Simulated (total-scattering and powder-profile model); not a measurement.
# Distances between atoms in EuAl₂Ge₂: the function G(r)

EuAl₂Ge₂ in the trigonal space group P3̄m1, a = 4.214 Å and c = 7.320 Å. Total scattering of neutrons by this structure would give the G(r) below, computed and cut at Q = 25 Å⁻¹.

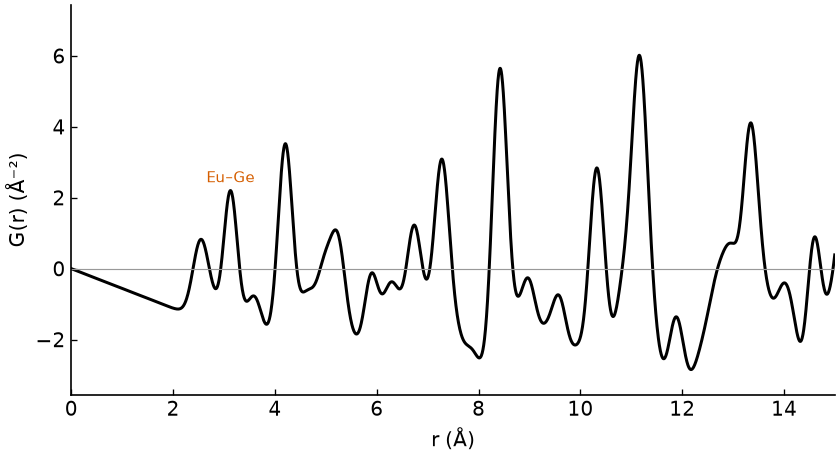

Al–Ge pairs make the first peak, at 2.55 Å. In the structure Al has three Ge neighbours at 2.53 Å. Al–Ge pairs at 2.71 Å lie under the same peak or beside it. Next come Eu–Ge pairs at 3.13 Å and Al–Al pairs at 3.17 Å. Below the first distance there are no pairs, so G(r) falls along −4πρ₀r, here with ρ₀ = 0.044 atoms/Å³.
